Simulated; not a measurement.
# Relaxation around a Zn interstitial in Li₂ZnCl₄

A Zn interstitial in Li₂ZnCl₄, a crystal with space group Fd3̄m: charge state −1, in a supercell of 57 atoms whose total spin moment was set to 1 μB. The atoms were relaxed with PBEsol.

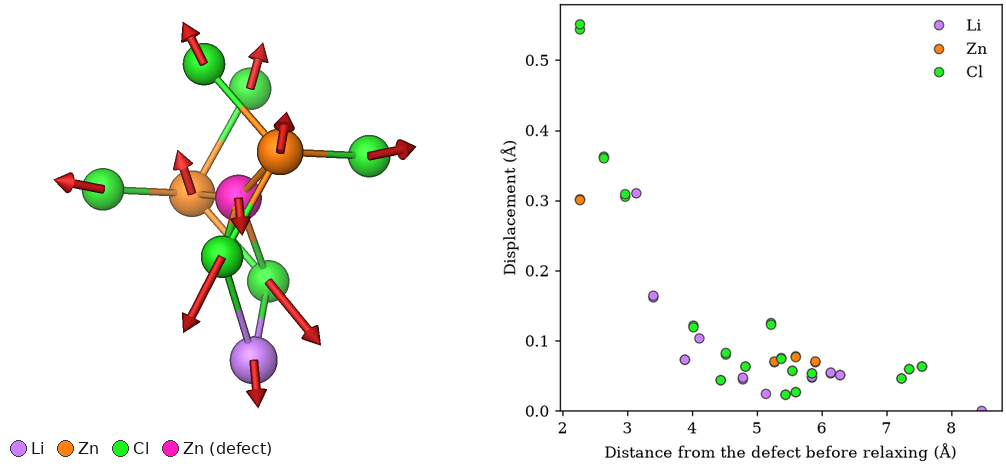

Left: the surroundings of the defect before relaxing, with arrows 3 times as long as the displacements. Right: how far each other atom moves.

The nearest neighbours of the Zn atom are two Zn and two Cl. Their distance from it grows from 2.27 to 2.38 Å on average. Most of their motion is sideways. Zn itself leaves the site's centre by 0.24 Å. The largest displacement of another atom is 0.55 Å; beyond 5.1 Å, half the shortest distance between a defect and its periodic image, no atom moves by more than 0.13 Å.

Cost of the run (relaxation of atoms, PBEsol, spin-polarised, Li16Zn9Cl32, 57 atoms, charge -1, k-mesh 1×1×1, cutoff 420 eV): 1.8 min of wall time on 4 threads of Arm Neoverse V1, shared host.
